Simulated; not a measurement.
# YIn₃: a superstructure and its bands

YIn₃ (space group Pm3̄m, No. 221), a = 4.600 Å. Its primitive cell is four times as large as that of a simpler lattice with one atom a cell, if the elements that take turns on its sites are counted as one. Left: every level that holds over 1.5 % of a small-cell state at that k, drawn alike. Right: the same levels with an area in proportion to that share. Computed with LDA (a plane-wave cutoff of 420 eV and 8 × 8 × 8 k-points). Zero is the Fermi level. Labels are those of the small cell's zone, taken as ideal.

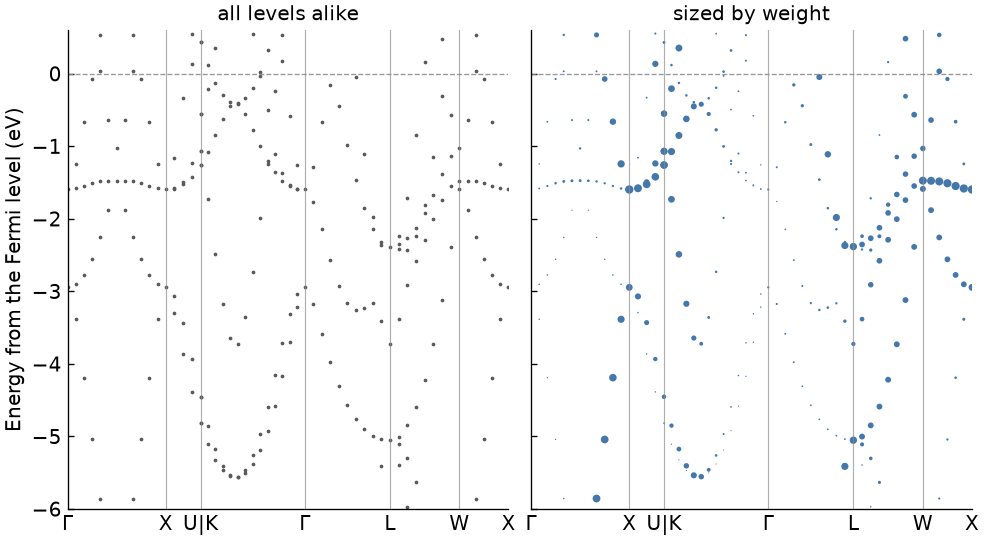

Levels that hold at least 0.8 of a state, those at one energy counted together, carry 19 % of the filled weight down to −5.0 eV, fragments under one half 48 %. Some bands run through, others break up into pieces. Deeper bands aren't counted, and may be mixed less or more.

## Exercises

1. Why are some of the bands faint?

## Answers

1. The true cell is four times as large, so four wave vectors of the small cell fold onto one, and the order mixes their states. A state's shares over them add up to one. A state that is faint here has its weight at the others.

Spin–orbit coupling is left out; with In it would split and shift some states.

Run time: 4.6 s on 4 threads of Intel Xeon 6975P-C (Granite Rapids), shared host (SCF, states at listed k-points, bands and DOS, LDA, YIn3, 4 atoms, k-mesh 8×8×8, cutoff 420 eV, dense mesh 10×10×10).
